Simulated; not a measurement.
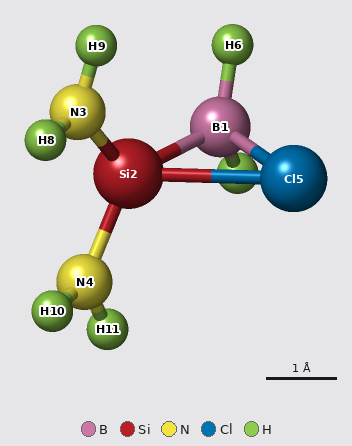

Figure 1. The structure as given in the input (ball-and-stick view, seen at a tilt; atoms are numbered from 1 in the order of the input).

**Molecular dynamics, with input and output: BSiN₂H₆Cl**

System: BSiN₂H₆Cl.
Method: RKS PBE-d4/def2-SVP.

The geometry comes from this level: PBE0-D4/def2-TZVP. Figures and captions count atoms from 1; the log counts them from 0 in places.

**The input**
```yaml
crystal:
  periodic: [false, false, false]
  atoms:
    - {symbol: B, position_ang: [-1.286333, 1.183649, -0.502989]}
    - {symbol: Si, position_ang: [-0.040509, -0.215889, -0.014537]}
    - {symbol: N, position_ang: [0.089449, -0.929953, 1.507240]}
    - {symbol: N, position_ang: [1.071157, -0.948725, -1.048875]}
    - {symbol: Cl, position_ang: [0.395327, 2.144134, 0.135200]}
    - {symbol: H, position_ang: [-2.169049, 1.436328, 0.263652]}
    - {symbol: H, position_ang: [-1.428715, 1.422269, -1.666398]}
    - {symbol: H, position_ang: [0.892699, -1.442791, 1.829457]}
    - {symbol: H, position_ang: [-0.489583, -0.607061, 2.264343]}
    - {symbol: H, position_ang: [1.881439, -1.460979, -0.743761]}
    - {symbol: H, position_ang: [1.149616, -0.637984, -2.002834]}
basis:
  gaussian: {orbitals: def2-SVP}
hamiltonian: {xc: {name: PBE}, dispersion: d4}
md: {timestep: 2 fs, n_steps: 30, ensemble: nvt_nose_hoover, temperature: 300, initial_velocities: maxwell_boltzmann, seed: 235}
```

Hardware: 4 threads of Intel Xeon @ 2.50GHz, 15 GiB of memory available, shared host.

Command:
```bash
dft run in.yaml --threads 4 --pin off --events-out ev --progress --plain --max-ram 10444MiB
```

**Log**
```
Functional definition: PBE
  name "PBE"
  cite "Perdew, Burke & Ernzerhof, Phys. Rev. Lett. 77, 3865 (1996) doi:10.1103/PhysRevLett.77.3865"
  parent pbe
  parameter kappa = 0.804
  parameter beta = 0.06672455060314922
  exchange = pbe_x(kappa = kappa, mu = beta*pi^2/3)
  correlation = pbe_c(beta = beta)
1237 factors; their error is unknown
mean field evaluation 1: about -24116.7729 eV, gradient 8.7e1 eV
mean field evaluation 2: about -24085.3319 eV, gradient 1.4e2 eV
mean field evaluation 4: about -24132.8357 eV, gradient 9.0e0 eV
mean field evaluation 8: about -24133.1063 eV, gradient 1.7e-1 eV
mean field evaluation 16: about -24133.0327 eV, gradient 5.3e-4 eV
mean field -24133.03270841 eV, -886.8725940770 hartree, gradient 1.5e-5 eV, S^2 0.000000; 0 other end points of the search recorded, 0 dependent functions left out
the calculation of the forces begins
reference -24133.03274617 eV, -886.8725954646 hartree; 28, 28 occupied and 80, 80 virtual orbitals, 1237 factors
md step     0: t =     0.00 fs  T =   300.0 K  F+E_penalty+E_count = -24133.30864858 eV  E_kin = 0.349002 eV  conserved = -24132.95964658 eV  (28 SCF iters)
these checks for a lower state are left out or cut short: starts, cluster_reference, orbital_swaps, neighbouring_geometries, increment
1237 factors; their error is unknown
mean field -24132.96423780 eV, -886.8700778284 hartree, gradient 2.4e-5 eV, S^2 0.000000; 0 other end points of the search recorded, 0 dependent functions left out
the calculation of the forces begins
reference -24132.96427571 eV, -886.8700792217 hartree; 28, 28 occupied and 80, 80 virtual orbitals, 1237 factors
md step     1: t =     2.00 fs  T =   267.0 K  F+E_penalty+E_count = -24133.24021883 eV  E_kin = 0.310586 eV  conserved = -24132.92963585 eV  (30 SCF iters, 5 dispersion substeps)
[... from here on the SCF iterations and repeated set-up lines of each step are left out, up to the last step ...]
md step     2: t =     4.00 fs  T =   248.9 K  F+E_penalty+E_count = -24133.23106176 eV  E_kin = 0.289571 eV  conserved = -24132.94152224 eV  (30 SCF iters, 5 dispersion substeps)
md step     3: t =     6.00 fs  T =   215.4 K  F+E_penalty+E_count = -24133.18075122 eV  E_kin = 0.250531 eV  conserved = -24132.93031445 eV  (29 SCF iters, 5 dispersion substeps)
md step     4: t =     8.00 fs  T =   248.8 K  F+E_penalty+E_count = -24133.24101941 eV  E_kin = 0.289403 eV  conserved = -24132.95182966 eV  (29 SCF iters, 5 dispersion substeps)
md step     5: t =    10.00 fs  T =   224.5 K  F+E_penalty+E_count = -24133.18231555 eV  E_kin = 0.261219 eV  conserved = -24132.92147372 eV  (29 SCF iters, 5 dispersion substeps)
md step     6: t =    12.00 fs  T =   231.2 K  F+E_penalty+E_count = -24133.21537374 eV  E_kin = 0.269008 eV  conserved = -24132.94695210 eV  (29 SCF iters, 5 dispersion substeps)
md step     7: t =    14.00 fs  T =   195.4 K  F+E_penalty+E_count = -24133.16401800 eV  E_kin = 0.227322 eV  conserved = -24132.93752604 eV  (30 SCF iters, 5 dispersion substeps)
md step     8: t =    16.00 fs  T =   171.9 K  F+E_penalty+E_count = -24133.13553503 eV  E_kin = 0.200036 eV  conserved = -24132.93659882 eV  (29 SCF iters, 5 dispersion substeps)
md step     9: t =    18.00 fs  T =   142.3 K  F+E_penalty+E_count = -24133.09532427 eV  E_kin = 0.165528 eV  conserved = -24132.93118949 eV  (28 SCF iters, 5 dispersion substeps)
md step    10: t =    20.00 fs  T =   156.5 K  F+E_penalty+E_count = -24133.12771580 eV  E_kin = 0.182050 eV  conserved = -24132.94741161 eV  (29 SCF iters, 5 dispersion substeps)
md step    11: t =    22.00 fs  T =   150.8 K  F+E_penalty+E_count = -24133.11580643 eV  E_kin = 0.175403 eV  conserved = -24132.94258301 eV  (30 SCF iters, 5 dispersion substeps)
md step    12: t =    24.00 fs  T =   114.7 K  F+E_penalty+E_count = -24133.06025457 eV  E_kin = 0.133479 eV  conserved = -24132.92939213 eV  (29 SCF iters, 5 dispersion substeps)
md step    13: t =    26.00 fs  T =   114.1 K  F+E_penalty+E_count = -24133.08166943 eV  E_kin = 0.132694 eV  conserved = -24132.95203641 eV  (30 SCF iters, 5 dispersion substeps)
md step    14: t =    28.00 fs  T =    83.1 K  F+E_penalty+E_count = -24133.02195803 eV  E_kin = 0.096623 eV  conserved = -24132.92883670 eV  (30 SCF iters, 5 dispersion substeps)
md step    15: t =    30.00 fs  T =    99.8 K  F+E_penalty+E_count = -24133.05177080 eV  E_kin = 0.116116 eV  conserved = -24132.93963076 eV  (30 SCF iters, 5 dispersion substeps)
md step    16: t =    32.00 fs  T =    98.0 K  F+E_penalty+E_count = -24133.03728313 eV  E_kin = 0.113990 eV  conserved = -24132.92784638 eV  (31 SCF iters, 5 dispersion substeps)
md step    17: t =    34.00 fs  T =   138.8 K  F+E_penalty+E_count = -24133.10882253 eV  E_kin = 0.161427 eV  conserved = -24132.95271924 eV  (30 SCF iters, 5 dispersion substeps)
md step    18: t =    36.00 fs  T =    94.3 K  F+E_penalty+E_count = -24133.02388542 eV  E_kin = 0.109663 eV  conserved = -24132.92036518 eV  (29 SCF iters, 5 dispersion substeps)
md step    19: t =    38.00 fs  T =   106.8 K  F+E_penalty+E_count = -24133.06193920 eV  E_kin = 0.124265 eV  conserved = -24132.94459437 eV  (30 SCF iters, 5 dispersion substeps)
md step    20: t =    40.00 fs  T =   103.1 K  F+E_penalty+E_count = -24133.04444944 eV  E_kin = 0.119902 eV  conserved = -24132.93234696 eV  (30 SCF iters, 5 dispersion substeps)
md step    21: t =    42.00 fs  T =   131.6 K  F+E_penalty+E_count = -24133.08540005 eV  E_kin = 0.153066 eV  conserved = -24132.94119576 eV  (30 SCF iters, 5 dispersion substeps)
md step    22: t =    44.00 fs  T =   134.1 K  F+E_penalty+E_count = -24133.07957473 eV  E_kin = 0.156035 eV  conserved = -24132.93368084 eV  (29 SCF iters, 5 dispersion substeps)
md step    23: t =    46.00 fs  T =   150.2 K  F+E_penalty+E_count = -24133.11087366 eV  E_kin = 0.174752 eV  conserved = -24132.94771561 eV  (30 SCF iters, 5 dispersion substeps)
md step    24: t =    48.00 fs  T =   125.9 K  F+E_penalty+E_count = -24133.06793856 eV  E_kin = 0.146445 eV  conserved = -24132.93457043 eV  (30 SCF iters, 5 dispersion substeps)
md step    25: t =    50.00 fs  T =   115.4 K  F+E_penalty+E_count = -24133.05261339 eV  E_kin = 0.134263 eV  conserved = -24132.93279723 eV  (30 SCF iters, 5 dispersion substeps)
md step    26: t =    52.00 fs  T =   143.0 K  F+E_penalty+E_count = -24133.09140716 eV  E_kin = 0.166355 eV  conserved = -24132.94105049 eV  (30 SCF iters, 5 dispersion substeps)
md step    27: t =    54.00 fs  T =   157.6 K  F+E_penalty+E_count = -24133.10230892 eV  E_kin = 0.183393 eV  conserved = -24132.93680300 eV  (30 SCF iters, 5 dispersion substeps)
md step    28: t =    56.00 fs  T =   151.7 K  F+E_penalty+E_count = -24133.09030729 eV  E_kin = 0.176475 eV  conserved = -24132.93374344 eV  (30 SCF iters, 5 dispersion substeps)
md step    29: t =    58.00 fs  T =   140.2 K  F+E_penalty+E_count = -24133.07219734 eV  E_kin = 0.163095 eV  conserved = -24132.93099976 eV  (30 SCF iters, 5 dispersion substeps)
these checks for a lower state are left out or cut short: starts, cluster_reference, orbital_swaps, neighbouring_geometries, increment
1237 factors; their error is unknown
mean field -24132.81211905 eV, -886.8644875674 hartree, gradient 7.8e-6 eV, S^2 0.000000; 0 other end points of the search recorded, 0 dependent functions left out
the calculation of the forces begins
reference -24132.81215743 eV, -886.8644889779 hartree; 28, 28 occupied and 80, 80 virtual orbitals, 1237 factors
1237 factors; their error is unknown
mean field evaluation 256: about -24132.6412 eV, gradient 8.8e0 eV
mean field -24132.81211905 eV, -886.8644875674 hartree, gradient 9.0e-6 eV, S^2 0.000000; 1 other end points of the search recorded, 0 dependent functions left out
the calculation of the forces begins
reference -24132.81215743 eV, -886.8644889779 hartree; 28, 28 occupied and 80, 80 virtual orbitals, 1237 factors
md step    30: t =    60.00 fs  T =   143.9 K  F+E_penalty+E_count = -24133.08549179 eV  E_kin = 0.167363 eV  conserved = -24132.94203922 eV  (29 SCF iters, 5 dispersion substeps)
```

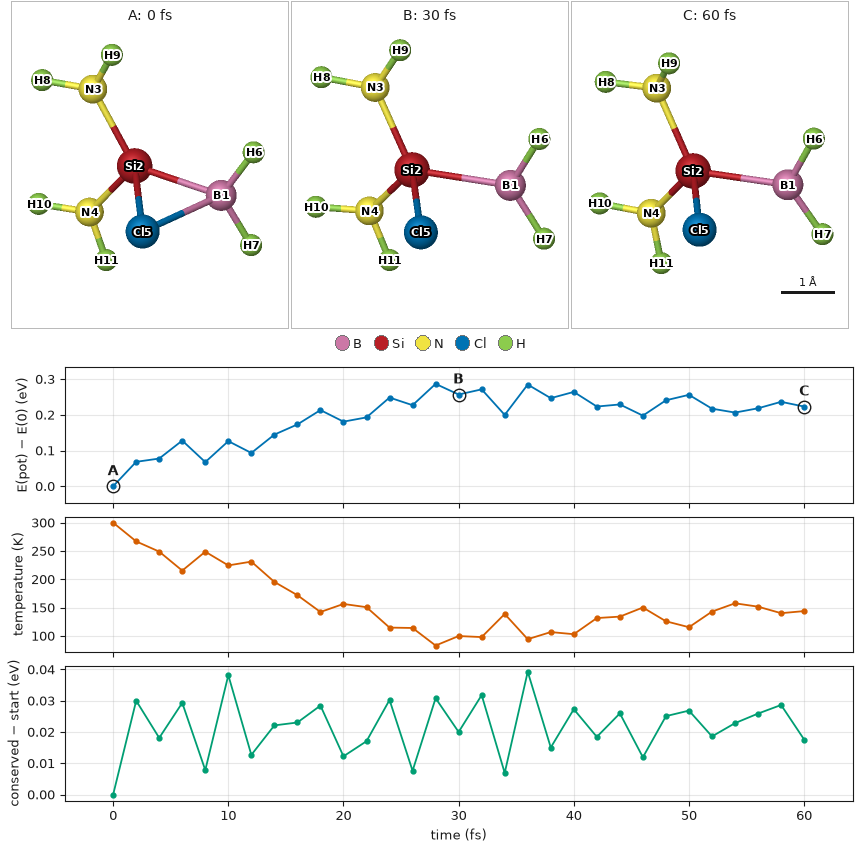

Figure 2. Frames of the molecular dynamics (ball-and-stick, seen at a tilt) above the curves, on which the letters mark them. The trajectory kept here has 31 frames over 60 fs. The temperature starts at 300 K, ranges from 83 to 300 K and averages 127 K over the second half. The potential energy ends 0.223 eV above its first value. The conserved quantity stays within 0.039 eV. After an unweighted best fit of the last frame on the first, the root-mean-square displacement is 0.17 Å.

```
Total energy: -24133.08553017 eV, -886.8745352408 hartree
Atom 0 at    -1.479106     0.939050    -0.539967 Å, force    -0.296017     0.326126    -0.433099 eV/Å
Atom 1 at     0.024575    -0.089143    -0.029568 Å, force    -0.023909    -0.613269     0.495232 eV/Å
Atom 2 at    -0.003725    -0.881458     1.514063 Å, force    -0.612081     0.459825    -0.964840 eV/Å
Atom 3 at     1.040648    -0.946710    -1.088571 Å, force     1.628655    -1.099936    -0.274206 eV/Å
Atom 4 at     0.459127     2.103999     0.172367 Å, force    -0.025434     0.157227    -0.043236 eV/Å
Atom 5 at    -2.273247     1.165617     0.325557 Å, force    -0.328079     0.228107     0.288321 eV/Å
Atom 6 at    -1.692358     1.271157    -1.680915 Å, force     0.007349     0.167211    -0.113320 eV/Å
Atom 7 at     0.819190    -1.329605     1.837390 Å, force     1.343461    -0.811172     0.472980 eV/Å
Atom 8 at    -0.384598    -0.341572     2.279909 Å, force    -0.403448     0.326464     0.334364 eV/Å
Atom 9 at     1.841218    -1.552281    -0.792359 Å, force    -0.795044     0.534646     0.156579 eV/Å
Atom 10 at     1.255082    -0.702213    -2.060049 Å, force    -0.495453     0.324770     0.081226 eV/Å
Dipole moment:     0.567285    -0.530157     0.113691 e Å
```

**Trajectory as extended XYZ (Å, eV, eV/Å), 9 of the 31 frames kept, from step=0 to step=30**
```
11
Properties=species:S:1:pos:R:3:forces:R:3 step=0 time_fs=0.0 energy=-24133.30865 temperature=300.0
B    -1.2863    1.1836   -0.5030    0.2929  -0.0567   0.1130
Si   -0.0405   -0.2159   -0.0145   -0.6246   0.2685  -0.2423
N     0.0894   -0.9300    1.5072   -0.0947  -0.1886   0.0255
N     1.0712   -0.9487   -1.0489   -0.0548  -0.1897  -0.0797
Cl    0.3953    2.1441    0.1352    0.1860   0.3606   0.0688
H    -2.1690    1.4363    0.2637   -0.3928   0.0660   0.2919
H    -1.4287    1.4223   -1.6664   -0.0963   0.0603  -0.4807
H     0.8927   -1.4428    1.8295    0.5507  -0.3538   0.2428
H    -0.4896   -0.6071    2.2643   -0.3878   0.1978   0.5057
H     1.8814   -1.4610   -0.7438    0.5700  -0.3539   0.1927
H     1.1496   -0.6380   -2.0028    0.0515   0.1896  -0.6377
11
Properties=species:S:1:pos:R:3:forces:R:3 step=4 time_fs=8.0 energy=-24133.24102 temperature=248.8
B    -1.3508    1.1057   -0.5216    0.0452   0.3585  -0.1916
Si   -0.0215   -0.1854   -0.0175   -0.0776  -0.1151  -0.1783
N     0.0744   -0.9290    1.4964    0.2607  -0.1601  -0.6074
N     1.0603   -0.9920   -1.0540   -0.5217   0.3832  -0.3117
Cl    0.4195    2.1663    0.1500   -0.2596  -0.1573  -0.1772
H    -2.1926    1.3301    0.3215   -0.1368   0.0938  -0.0240
H    -1.5441    1.3574   -1.7072    0.0530   0.0350   0.2835
H     0.8752   -1.4234    1.8491    0.5171  -0.3516   0.2998
H    -0.5887   -0.6838    2.1921   -0.8091   0.3226   1.0891
H     1.9066   -1.4259   -0.7076    0.4498  -0.1488  -0.2518
H     1.0500   -0.6488   -2.0193    0.4789  -0.2603   0.0696
11
Properties=species:S:1:pos:R:3:forces:R:3 step=8 time_fs=16.0 energy=-24133.13554 temperature=171.9
B    -1.4140    1.0458   -0.5381   -0.5074   0.4958   0.4050
Si   -0.0048   -0.1567   -0.0239    0.3419  -0.5148   0.3388
N     0.0551   -0.9362    1.5098    0.8163  -0.0038  -1.4113
N     1.0485   -1.0315   -1.0662    0.6249   0.3663  -1.4736
Cl    0.4396    2.1861    0.1619   -0.4109  -0.5085  -0.2450
H    -2.2652    1.2656    0.3499    0.4471  -0.0251  -0.5100
H    -1.6477    1.3365   -1.7029    0.1369   0.0418   0.2117
H     0.8529   -1.4133    1.9082    0.3938  -0.2048   0.0221
H    -0.6346   -0.7559    2.1896   -1.2308   0.4730   1.1929
H     1.9790   -1.3828   -0.8248   -0.0779  -0.1178   0.5457
H     1.1597   -0.7496   -2.0711   -0.5341  -0.0022   0.9237
11
Properties=species:S:1:pos:R:3:forces:R:3 step=11 time_fs=22.0 energy=-24133.11581 temperature=150.8
B    -1.4663    1.0141   -0.5415    0.5907   0.0781  -0.2354
Si    0.0117   -0.1416   -0.0253    0.1781  -0.5534   0.2337
N     0.0388   -0.9392    1.5175    0.7172  -0.2108   0.0330
N     1.0536   -1.0577   -1.0879    0.1315   0.8444  -1.0714
Cl    0.4502    2.1955    0.1681   -0.3804  -0.6744  -0.2178
H    -2.2752    1.2419    0.3023   -0.3790   0.1759   0.4447
H    -1.6855    1.3516   -1.6841    0.1189   0.0276  -0.0631
H     0.8721   -1.4197    1.9314   -0.8260   0.4873  -0.4529
H    -0.6849   -0.7543    2.2204    0.2045   0.1200  -0.1474
H     1.9791   -1.3754   -0.7638   -0.2456   0.0383  -0.0708
H     1.1224   -0.7526   -2.1066   -0.1098  -0.3329   1.5475
11
Properties=species:S:1:pos:R:3:forces:R:3 step=15 time_fs=30.0 energy=-24133.05177 temperature=99.8
B    -1.5165    0.9781   -0.5439    0.0428   0.4871   0.1471
Si    0.0359   -0.1318   -0.0232   -0.4485  -0.1523  -0.0661
N     0.0196   -0.9351    1.5116    0.6167  -0.1926   0.4162
N     1.0535   -1.0714   -1.1033   -0.8078   1.0969  -0.0763
Cl    0.4588    2.1977    0.1732   -0.2705  -0.7910  -0.1691
H    -2.3619    1.2610    0.3379    0.5289  -0.2025  -0.5311
H    -1.6809    1.3902   -1.7032    0.0868  -0.2580   0.5175
H     0.8616   -1.4069    1.9269   -0.9720   0.5264  -0.3759
H    -0.6895   -0.6760    2.2238    0.5826  -0.0631  -0.4363
H     1.9423   -1.3819   -0.7104    0.3093  -0.0870  -0.3596
H     1.0884   -0.7245   -2.0906    0.3318  -0.3638   0.9337
11
Properties=species:S:1:pos:R:3:forces:R:3 step=19 time_fs=38.0 energy=-24133.06194 temperature=106.8
B    -1.5408    0.9544   -0.5386    1.1871  -0.2836   0.4413
Si    0.0501   -0.1248   -0.0218   -0.9234   0.5574  -0.2379
N     0.0072   -0.9237    1.4878    0.3280  -0.2022   1.5181
N     1.0332   -1.0555   -1.0887    0.3773   0.3292  -0.5652
Cl    0.4628    2.1863    0.1754   -0.1836  -0.7024  -0.1208
H    -2.3528    1.2354    0.2944   -0.2776   0.0458   0.3378
H    -1.6526    1.3564   -1.6459   -0.1264   0.1833  -0.7270
H     0.8263   -1.3936    1.9433   -0.7558   0.4653  -0.5015
H    -0.6301   -0.5289    2.2199    0.6242  -0.3267  -0.7072
H     1.9501   -1.4116   -0.8323    0.2460  -0.2904   0.6457
H     1.1975   -0.7118   -2.0408   -0.4959   0.2242  -0.0833
11
Properties=species:S:1:pos:R:3:forces:R:3 step=22 time_fs=44.0 energy=-24133.07957 temperature=134.1
B    -1.5245    0.9349   -0.5288   -0.0556   0.5689  -0.4143
Si    0.0485   -0.1133   -0.0235   -0.5698   0.1604  -0.1197
N     0.0034   -0.9168    1.4810   -1.3040   0.9450   0.2780
N     1.0331   -1.0349   -1.0870    0.2588  -0.4886   1.4879
Cl    0.4636    2.1694    0.1757   -0.1555  -0.5494  -0.0924
H    -2.3870    1.2130    0.3229    0.4436  -0.1337  -0.3774
H    -1.6599    1.3370   -1.7044    0.0215  -0.2417   0.6816
H     0.7778   -1.3649    1.9110    1.1590  -0.6527   0.5684
H    -0.5587   -0.4102    2.1890    0.2580  -0.3540  -0.2455
H     1.9152   -1.4734   -0.7873   -0.2614   0.1085   0.0529
H     1.1458   -0.6549   -1.9890    0.2054   0.6373  -1.8195
11
Properties=species:S:1:pos:R:3:forces:R:3 step=26 time_fs=52.0 energy=-24133.09141 temperature=143.0
B    -1.4926    0.9261   -0.5284   -0.3128   0.2799   0.1282
Si    0.0365   -0.0956   -0.0282    0.0437  -0.6217   0.1947
N    -0.0031   -0.9025    1.4904   -1.2576   1.0046  -0.4837
N     1.0400   -0.9972   -1.0890    0.0438  -0.2563   1.2253
Cl    0.4623    2.1387    0.1747   -0.1071  -0.1980  -0.0687
H    -2.3404    1.1612    0.3089    0.0461   0.0911   0.0634
H    -1.6788    1.2656   -1.6565   -0.0457   0.2449  -0.4825
H     0.7859   -1.3490    1.8769    1.5084  -0.8512   0.7004
H    -0.4602   -0.3276    2.2025   -0.1076  -0.1173   0.1839
H     1.8424   -1.5357   -0.7171   -0.2982   0.4024  -0.5693
H     1.1178   -0.6121   -2.0117    0.4870   0.0216  -0.8919
11
Properties=species:S:1:pos:R:3:forces:R:3 step=30 time_fs=60.0 energy=-24133.08549 temperature=143.9
B    -1.4791    0.9391   -0.5400   -0.2960   0.3261  -0.4331
Si    0.0246   -0.0891   -0.0296   -0.0239  -0.6133   0.4952
N    -0.0037   -0.8815    1.5141   -0.6121   0.4598  -0.9648
N     1.0406   -0.9467   -1.0886    1.6287  -1.0999  -0.2742
Cl    0.4591    2.1040    0.1724   -0.0254   0.1572  -0.0432
H    -2.2732    1.1656    0.3256   -0.3281   0.2281   0.2883
H    -1.6924    1.2712   -1.6809    0.0073   0.1672  -0.1133
H     0.8192   -1.3296    1.8374    1.3435  -0.8112   0.4730
H    -0.3846   -0.3416    2.2799   -0.4034   0.3265   0.3344
H     1.8412   -1.5523   -0.7924   -0.7950   0.5346   0.1566
H     1.2551   -0.7022   -2.0600   -0.4955   0.3248   0.0812
```

**Results in brief**

- outcome: finished
- mean temperature over the second half: 127 K
- trajectory: 30 steps, 60 fs
- ensemble: nvt_nose_hoover
- temperature in the input: 300 K
- time step: 2 fs
- potential energy (last step): −24133.0855 eV
- mean-field energy (last step): −24132.8122 eV
- dispersion energy (last step): −0.2734 eV
- SCF solution under orbital rotations (last step): stable
- largest force (length of the vector) (last step): 1.984 eV/Å
- dipole moment (last step): 3.77 D
- wall time: 31 s (CPU time 1.9 min)
- peak memory: 0.17 GiB

So short a trajectory is not equilibrated. The temperature stays far from the 300 K of the thermostat over the second half: the run isn't equilibrated.
